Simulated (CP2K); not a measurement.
System: TiAu, space group Pm-3m (No. 221).

The given structure:
```yaml
crystal:
  lattice:
    - [3.25400, 0.00000, 0.00000]
    - [0.00000, 3.25400, 0.00000]
    - [0.00000, 0.00000, 3.25400]
  atoms:
    - { symbol: Au, position: [0.00000, 0.00000, 0.00000] }
    - { symbol: Ti, position: [0.50000, 0.50000, 0.50000] }
```

Method: DFT in Gaussian orbitals with a plane-wave density, no spin polarisation; energies at scaled volumes of the given cell, shape and fractions fixed, counted from the fit's minimum, third-order Birch-Murnaghan fit (CP2K 2026.2). Level: r2SCAN.

| setting | value |
| --- | --- |
| k mesh | 8×8×8 |
| occupations | Fermi–Dirac |
| smearing width | 0.0259 eV |
| potentials | GTH SCAN with UZH TZVP basis |
| density cutoff | 9184 eV |
| program settings | ngrids 5, basis sets Au TZVP-MOLOPT-SCAN-GTH-q11, basis sets Ti TZVP-MOLOPT-SCAN-GTH-q12, cutoff ry 675 Ry, rel cutoff ry 60 Ry |

Describe the result: the energy and pressure against volume. The volume takes the values 16.19, 16.54, 16.88, 17.23, 17.57, 17.92, 18.26 Å³/atom.

A third-order Birch–Murnaghan fit gives V0 = 17.17 Å³/atom, B0 = 162 GPa and B′ = 4.7. The energy is 31.46 meV/atom at volume 16.19 Å³/atom and 31.11 meV/atom at 18.26 Å³/atom; the lowest computed point is at volume 17.23 Å³/atom (0.09 meV/atom), and no other minimum shows. The pressure falls from 10.89 GPa at volume 16.19 Å³/atom to −8.63 GPa at 18.26 Å³/atom, and changes sign near 17.17 Å³/atom.

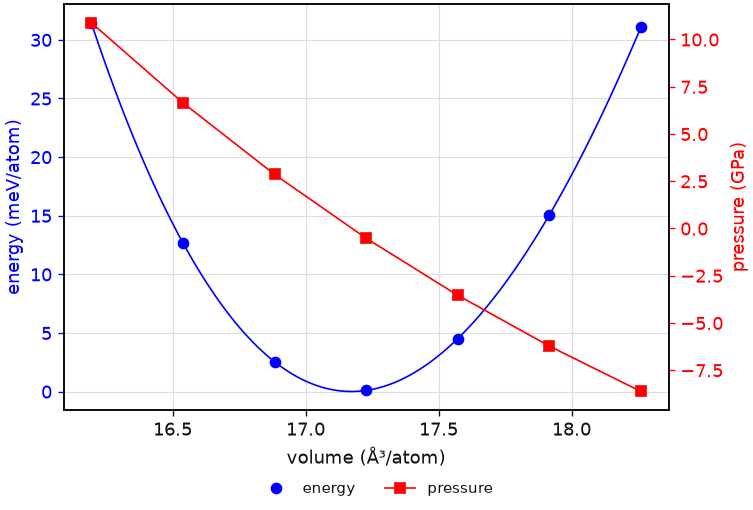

Keep in mind: spin-orbit coupling left out, heavy elements.

The r2SCAN equation of state behind this (2 atoms in its input) needed 15 min (wall time) on one thread of Intel Xeon 6975P-C (Granite Rapids). The host was shared with other jobs.
